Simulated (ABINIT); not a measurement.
## How CdF2 absorbs and reflects light

Wanted: where CdF2 starts to absorb, how strongly, and its refractive index.

Calculated with ABINIT 10.8.3; DFT, PBE, plane waves with norm-conserving potentials (PseudoDojo 0.4.1), scalar-relativistic, independent-particle linear optical response without local fields.

## 1. Starting point

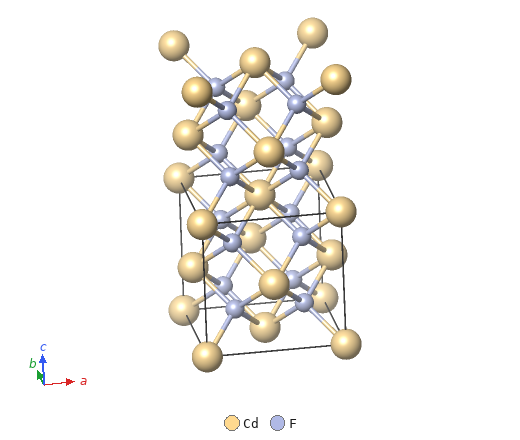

Start, viewed slightly off an axis; cadmium orange, fluorine light blue. 1×1×2 cells are drawn. This picture shows the conventional cell, with its axes. Some periodic images of atoms are drawn too.

## 2. Ground state, bands and velocity matrix elements

The self-consistent density comes first; it also tells whether there is a gap, which decides the occupations and the need for a Drude term.

This step: DFT, PBE, plane waves with norm-conserving potentials (PseudoDojo 0.4.1), scalar-relativistic, ground state, bands at fixed density and velocity matrix elements (ABINIT 10.8.3).

The input, run.abi:

```
# ground state, bands on a dense mesh, and the derivatives d/dk of the wave functions
ndtset 3

ngkpt1 7 7 7
shiftk1 0.0 0.0 0.0
tolvrs1 1.0d-12
nband1 21
prtden1 1

iscf2 -2
getden2 1
ngkpt2 11 11 11
shiftk2 0.0 0.0 0.0
kptopt2 1
nband2 34
nbdbuf2 4
tolwfr2 1.0d-14

optdriver3 8
wfk_task3 "wfk_ddk"
prtevk3 1
getwfk3 2
getden3 1
iscf3 -2
ngkpt3 11 11 11
shiftk3 0.0 0.0 0.0
kptopt3 1
nband3 34

nshiftk 1
occopt 3
tsmear 0.001837
ecut 45.0
nstep 80
iomode 3
chksymbreak 0
chkprim 0
chksymtnons 0
acell 3*1.0 Angstrom
rprim
  0.000000000000 2.694000000000 2.694000000000
  2.694000000000 0.000000000000 2.694000000000
  2.694000000000 2.694000000000 0.000000000000
natom 3
ntypat 2
znucl 48 9
typat 1 2 2
xred
  0.000000000000 0.000000000000 0.000000000000
  0.750000000000 0.750000000000 0.750000000000
  0.250000000000 0.250000000000 0.250000000000
pseudos "Cd.upf, F.upf"
```

Command:

```
> mpirun -n 4 abinit run.abi
```

Numbers of over 12 decimals in the logs are rounded to 6 here.

The log of the run:

```text
DATASET    1 : space group Fm -3 m (#225); Bravais cF (face-center cubic)
 DATASET    2 : space group Fm -3 m (#225); Bravais cF (face-center cubic)
 DATASET    3 : space group Fm -3 m (#225); Bravais cF (face-center cubic)
            ngfft          45      45      45
                         0.06997    0.06997    0.06997    0.03499    0.01749    0.06997
                         0.06997    0.03499    0.01749    0.03499    0.06997    0.13994
                         0.00451    0.01803    0.01803    0.01803    0.01803    0.01803
                         0.01803    0.01803    0.01803    0.00902    0.00451    0.01803
                         0.01803    0.01803    0.01803    0.01803    0.01803    0.00902
                         0.00451    0.01803    0.01803    0.01803    0.01803    0.00902
                         0.00451    0.01803    0.01803    0.00902    0.00451    0.00902
                         0.01803    0.03606    0.03606    0.03606    0.01803    0.03606
                         0.03606    0.03606    0.03606    0.01803    0.01803    0.03606
                         0.00451    0.01803    0.01803    0.01803    0.01803    0.01803
                         0.01803    0.01803    0.01803    0.00902    0.00451    0.01803
                         0.01803    0.01803    0.01803    0.01803    0.01803    0.00902
                         0.00451    0.01803    0.01803    0.01803    0.01803    0.00902
                         0.00451    0.01803    0.01803    0.00902    0.00451    0.00902
                         0.01803    0.03606    0.03606    0.03606    0.01803    0.03606
                         0.03606    0.03606    0.03606    0.01803    0.01803    0.03606
== DATASET  1 ==================================================================
 Real(R)+Recip(G) space primitive vectors, cartesian coordinates (Bohr,Bohr^-1):
 R(1)=  0.0000000  5.0909222  5.0909222  G(1)= -0.0982140  0.0982140  0.0982140
 R(2)=  5.0909222  0.0000000  5.0909222  G(2)=  0.0982140 -0.0982140  0.0982140
 R(3)=  5.0909222  5.0909222  0.0000000  G(3)=  0.0982140  0.0982140 -0.0982140
 Unit cell volume ucvol=  2.6388784E+02 bohr^3
 Angles (23,13,12)=  6.00000000E+01  6.00000000E+01  6.00000000E+01 degrees
 getcut: wavevector=  0.0000  0.0000  0.0000  ngfft=  45  45  45
     iter   Etot(hartree)      deltaE(h)  residm     vres2
 ETOT  1  -223.29783247224    -2.233E+02 2.912E+00 1.904E+03
 ETOT  2  -224.33894002397    -1.041E+00 9.289E-02 2.606E+03
 ETOT  3  -224.69307969158    -3.541E-01 7.861E-02 1.413E+02
 ETOT  4  -224.70341087528    -1.033E-02 3.076E-03 8.463E+01
 ETOT  5  -224.70989352855    -6.483E-03 4.287E-04 1.830E+01
 ETOT  6  -224.71267500354    -2.781E-03 1.301E-03 7.267E-02
 ETOT  7  -224.71268429988    -9.296E-06 2.051E-04 2.445E-03
 ETOT  8  -224.71268452920    -2.293E-07 6.376E-04 1.395E-03
 ETOT  9  -224.71268471233    -1.831E-07 1.324E-04 6.380E-05
 ETOT 10  -224.71268472091    -8.578E-09 3.096E-04 4.099E-08
 ETOT 11  -224.71268472089     1.720E-11 4.740E-05 1.469E-09
 ETOT 12  -224.71268472091    -1.202E-11 1.457E-04 3.665E-11
 ETOT 13  -224.71268472091    -3.752E-12 2.852E-05 1.451E-12
 ETOT 14  -224.71268472090     1.208E-11 6.794E-05 6.166E-14
 At SCF step   14       vres2   =  6.17E-14 < tolvrs=  1.00E-12 =>converged.
 Cartesian components of stress tensor (hartree/bohr^3)
  sigma(1 1)= -1.45158784E-04  sigma(3 2)=  0.00000000E+00
  sigma(2 2)= -1.45158784E-04  sigma(3 1)=  0.00000000E+00
  sigma(3 3)= -1.45158784E-04  sigma(2 1)=  0.00000000E+00
 Mean square residual over all n,k,spin=   29.349E-08; max=  67.938E-06
 Fermi (or HOMO) energy (hartree) =   0.17444   Average Vxc (hartree)=  -0.39118
 Eigenvalues (hartree) for nkpt=  20  k points:
 kpt#   1, nband= 21, wtk=  0.00292, kpt=  0.0000  0.0000  0.0000 (reduced coord)
  -3.50247   -2.07277   -2.07277   -2.07277   -0.64666   -0.60621   -0.09031   -0.09031
  -0.09031   -0.04622   -0.04622    0.07948    0.07948    0.07948    0.09700    0.09700
   0.09700    0.23002    0.58342    0.58342    0.58342
   2.00000    2.00000    2.00000    2.00000    2.00000    2.00000    2.00000    2.00000
   2.00000    2.00000    2.00000    2.00000    2.00000    2.00000    2.00000    2.00000
   2.00000    0.00000    0.00000    0.00000    0.00000
kinetic             :  9.42022986942506E+01
hartree             :  6.59536042612177E+01
xc                  : -3.53693582876449E+01
Ewald energy        : -1.39421659606732E+02
psp_core            :  4.24111874353286E+00
local_psp           : -2.13302095456664E+02
non_local_psp       : -1.01659306885795E+00
internal            : -2.24712684720898E+02
'-kT*entropy'       :  2.66252490320822E-15
total_energy        : -2.24712684720898E+02
total_energy_eV     : -6.11474365831171E+03
 Cartesian components of stress tensor (hartree/bohr^3)
  sigma(1 1)= -1.45158784E-04  sigma(3 2)=  0.00000000E+00
  sigma(2 2)= -1.45158784E-04  sigma(3 1)=  0.00000000E+00
  sigma(3 3)= -1.45158784E-04  sigma(2 1)=  0.00000000E+00
-Cartesian components of stress tensor (GPa)         [Pressure=  4.2707E+00 GPa]
== DATASET  2 ==================================================================
 Real(R)+Recip(G) space primitive vectors, cartesian coordinates (Bohr,Bohr^-1):
 R(1)=  0.0000000  5.0909222  5.0909222  G(1)= -0.0982140  0.0982140  0.0982140
 R(2)=  5.0909222  0.0000000  5.0909222  G(2)=  0.0982140 -0.0982140  0.0982140
 R(3)=  5.0909222  5.0909222  0.0000000  G(3)=  0.0982140  0.0982140 -0.0982140
 Unit cell volume ucvol=  2.6388784E+02 bohr^3
 Angles (23,13,12)=  6.00000000E+01  6.00000000E+01  6.00000000E+01 degrees
 getcut: wavevector=  0.0000  0.0000  0.0000  ngfft=  45  45  45
 Mean square residual over all n,k,spin=   46.884E-16; max=  99.852E-16
 Eigenvalues (hartree) for nkpt=  56  k points:
 kpt#   1, nband= 34, wtk=  0.00075, kpt=  0.0000  0.0000  0.0000 (reduced coord)
  -3.50247   -2.07277   -2.07277   -2.07277   -0.64666   -0.60621   -0.09031   -0.09031
  -0.09031   -0.04622   -0.04622    0.07948    0.07948    0.07948    0.09700    0.09700
   0.09700    0.23002    0.58342    0.58342    0.58342    0.76535    0.84801    0.84801
   0.97624    0.97624    0.97624    0.99177    0.99177    0.99177    1.32641    1.38204
== DATASET  3 ==================================================================
            ngfft          45      45      45
[...]
0.03606    0.03606    0.03606    0.01803    0.01803    0.03606
                         0.00451    0.01803    0.01803    0.01803    0.01803    0.01803
                         0.01803    0.01803    0.01803    0.00902    0.00451    0.01803
                         0.01803    0.01803    0.01803    0.01803    0.01803    0.00902
                         0.00451    0.01803    0.01803    0.01803    0.01803    0.00902
                         0.00451    0.01803    0.01803    0.00902    0.00451    0.00902
                         0.01803    0.03606    0.03606    0.03606    0.01803    0.03606
                         0.03606    0.03606    0.03606    0.01803    0.01803    0.03606
[shortened to cell, iterations, levels, energies and stress; the echo of variables, forces, comments, warnings and credits are left out]
```

The job ended after 73 s (4 MPI ranks of Arm Neoverse V2, shared host; peak memory 0.13 GiB; 4.9 min of CPU time).

Read-outs, printed or worked out from the files:

| Item | Value |
| --- | --- |
| total energy | -224.7 Ha |
| gap on the k-mesh | 3.147 eV |
| direct gap on the mesh | 3.620 eV |

There is a gap, 3.15 eV on this mesh (points off the mesh can give less), so no carriers' term is needed.

## 3. Optical response

The spectrum is a sum over vertical transitions between filled and empty bands at the fixed density, so many empty bands are needed.

This step: DFT, PBE, plane waves with norm-conserving potentials (PseudoDojo 0.4.1), scalar-relativistic, independent-particle linear optical response without local fields (ABINIT 10.8.3).

The input, optic.abi:

```
&FILES
 ddkfile_1 = 'runo_DS3_1_EVK.nc',
 ddkfile_2 = 'runo_DS3_2_EVK.nc',
 ddkfile_3 = 'runo_DS3_3_EVK.nc',
 wfkfile = 'runo_DS2_WFK.nc'
/
&PARAMETERS
 broadening = 0.001470,
 domega = 0.0014700,
 maxomega = 0.58799,
 scissor = 0.0,
 tolerance = 0.002,
 nband_sum = 30
/
&COMPUTATIONS
 num_lin_comp = 1,
 lin_comp = 11,
 num_nonlin_comp = 0,
 num_linel_comp = 0,
 num_nonlin2_comp = 0
/
```

Command:

```
> optic optic.abi
```

The log of the run:

```text

 OPTIC has originally been developed by
 S. Sharma, J. K. Dewhurst and C. Ambrosch-Draxl, Phys. Rev. B 67, 165332 (2003), and
 S. Sharma and C. Ambrosch-Draxl, Physica Scripta T 109 (2004).

 rprimd(bohr)      =   0.00000   5.09092   5.09092
                       5.09092   0.00000   5.09092
                       5.09092   5.09092   0.00000
 natom             =       3
 nkpt,mband        =      56      34
 ecut              =  45.00000 Ha
 newocc: new Fermi energy is       0.173877 , with nelect=     34.000000, Number of bisection calls: 7
 Fermi level: 4.7314  (eV)

 fermie            =   0.17388 Ha   4.73145 eV
 Scissor shift     =   0.00000 Ha
 Tolerance on closeness to singularities     =   0.00200 Ha
 Smearing factor      =   0.00147 Ha
 Will use the antiresonant approximation (meaning that the antiresonant terms are neglected)
 Will not perform the bands decomposition
 linear coeffs to be calculated :
 11
 non-linear coeffs to be calculated :

 electronic part of electro-optic coeffs to be calculated :

 non-linear coeffs (V2) to be calculated :

 linear optic matrix elements will be printed :0
 optic : Call pmat2cart
 No scissor shift to be applied. Returning to main optic routine.
 optic : Call linopt
  linopt            1           1
 calculated the component:           1           1   of dielectric function
  with broadening:         (0.000000,1.46999999999999995E-003)
 and scissors shift:   0.000000
 energy window:   129.113692      eV   4.744841      Ha
 optic : Call nlinopt
 optic : Call linelop
 optic : Call nonlinopt

================================================================================

 Calculation completed.
-
program: optic
version: 10.8.3
start_datetime:
end_datetime:
overall_cpu_time:           0.1
overall_wall_time:           0.1
mpi_procs: 1
omp_threads: 1
...
```

It took 0.63 s on 1 thread; peak memory 0.05 GiB.

Read-outs, printed or worked out from the files:

- electronic dielectric constant ε∞, mean over x, y and z (by symmetry where fewer were run): 2.650

The Im ε, E ∥ x has structure finer than the step of the table below, so its rows give means over 1 eV, whole bins alone (the curve runs from 0.0400 to 15.9 eV). Peaks (eV: height): 10.1: 2.95, 10.3: 3.09, 12.3: 3.16, 13.4: 2.57, 13.7: 2.96, 14.0: 4.00, 14.4: 3.14.

Sum at mesh points, not converged in k; values under the direct gap are tails of Lorentzian lines. Table of Im ε, E ∥ x by photon energy; means over each step:

```
photon energy (eV)  Im ε, E ∥ x
                 1      0.00189
                 2      0.00462
                 3       0.0116
                 4        0.292
                 5         1.14
                 6         1.18
                 7         1.35
                 8         1.15
                 9         1.25
                10         2.13
                11         1.49
                12         1.71
                13         1.84
                14         2.61
                15         1.82
```

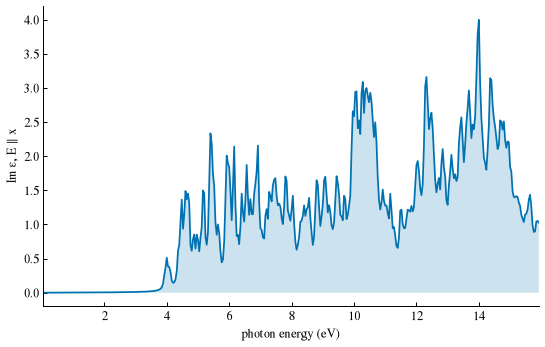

Im ε, E ∥ x against photon energy.

The reflectivity at normal incidence, E ∥ x has structure finer than the step of the table below, so its rows give means over 1 eV, whole bins alone (the curve runs from 0.0400 to 15.9 eV). Peaks (eV: height): 10.6: 16.6, 10.7: 16.3, 12.3: 16.5, 13.7: 15.8, 14.0: 24.8, 14.4: 20.9, 15.0: 23.9.

Sum at mesh points, not converged in k. The reflectivity at normal incidence, E ∥ x by photon energy; means over each step:

```
photon energy (eV)  reflectivity at normal incidence, E ∥ x (%)
                 1                                         5.81
                 2                                         6.15
                 3                                         6.91
                 4                                         9.19
                 5                                         9.80
                 6                                         8.46
                 7                                         8.35
                 8                                         6.97
                 9                                         7.98
                10                                         12.5
                11                                         8.31
                12                                         9.66
                13                                         9.66
                14                                         15.8
                15                                         17.7
```

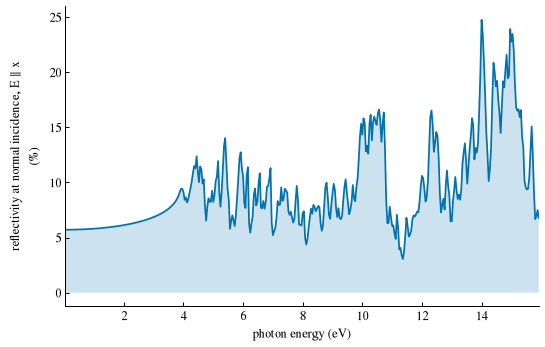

Reflectivity at normal incidence, E ∥ x, plotted against photon energy.

The loss function −Im 1/ε at q → 0, E ∥ x has structure finer than the step of the table below, so its rows give means over 0.5 eV, whole bins alone (the curve runs from 0.0400 to 15.9 eV). Peaks (eV: height): 6.96: 0.300, 10.80: 0.552, 11.20: 0.438, 12.60: 0.413, 14.16: 0.471, 15.40: 0.890, 15.72: 0.962.

Sum at mesh points, not converged in k; values under the direct gap are tails of Lorentzian lines. Loss function −Im 1/ε at q → 0, E ∥ x against energy loss; means over each step:

```
energy loss (eV)  loss function −Im 1/ε at q → 0, E ∥ x
             0.5                                 1.3e-4
             1.0                                 2.6e-4
             1.5                                 4.1e-4
             2.0                                 6.0e-4
             2.5                                 8.5e-4
             3.0                                0.00126
             3.5                                0.00236
             4.0                                 0.0204
             4.5                                 0.0752
             5.0                                 0.0805
             5.5                                  0.129
             6.0                                  0.136
             6.5                                  0.135
             7.0                                  0.162
             7.5                                  0.176
             8.0                                  0.178
             8.5                                  0.142
             9.0                                  0.164
             9.5                                  0.142
            10.0                                  0.149
            10.5                                  0.296
            11.0                                  0.410
            11.5                                  0.207
            12.0                                  0.172
            12.5                                  0.296
            13.0                                  0.277
            13.5                                  0.243
            14.0                                  0.322
            14.5                                  0.368
            15.0                                  0.554
            15.5                                  0.781
```

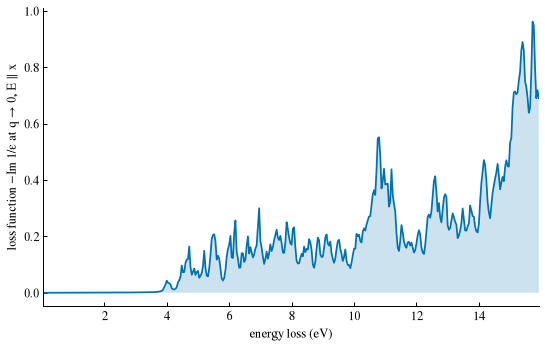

Loss function −Im 1/ε at q → 0, E ∥ x, plotted against energy loss.

Optical constants at common wavelengths, from n + ik = √ε:

```
wavelength (nm)     n      k  R (%)     1/α
           1064  1.64  0.001    5.8  125 µm
            633  1.66  0.001    6.1   38 µm
            532  1.67  0.002    6.3   24 µm
            450  1.69  0.002    6.6   15 µm
            405  1.71  0.003    6.9  9.8 µm
            308  1.82  0.118    8.7  208 nm
            193  1.70  0.380    8.5   40 nm
```

Below the direct gap, k and the depth come from the tails of the Lorentzian lines, not from transitions.

Rows near the edge hang on the gap, which this functional as a rule makes too small, and phonon-assisted absorption is left out.

## 4. Summary of results

```json
{"electronic dielectric constant ε∞, mean over x, y and z (by symmetry where fewer were run) (independent particles)": "2.65"}
```

**Reading.** At this level (PBE, independent particles) CdF2 has ε∞ = 2.65 and n = 1.63 at 1550 nm. On the mesh the gap is 3.15 eV and the least direct gap 3.62 eV, so on this mesh the band edges lie at different points. Excitons and phonon-assisted transitions are missing, and so are local fields; PBE gaps are as a rule too small, which pulls the onset down and ε∞ up. The sum runs over mesh points 0.18 Å⁻¹ apart with no interpolation, so peaks are partly noise of the mesh and static values carry its error.

[Logs are printed without paths, hosts, clocks, repeated set-up lines and the standing remarks that a program may print on its own settings, such as how far it seeks lower states.]

[Hosts, paths, dates, database ids (printed as entryN), source tags and the programs' standing remarks are cut or masked in the printed files.]
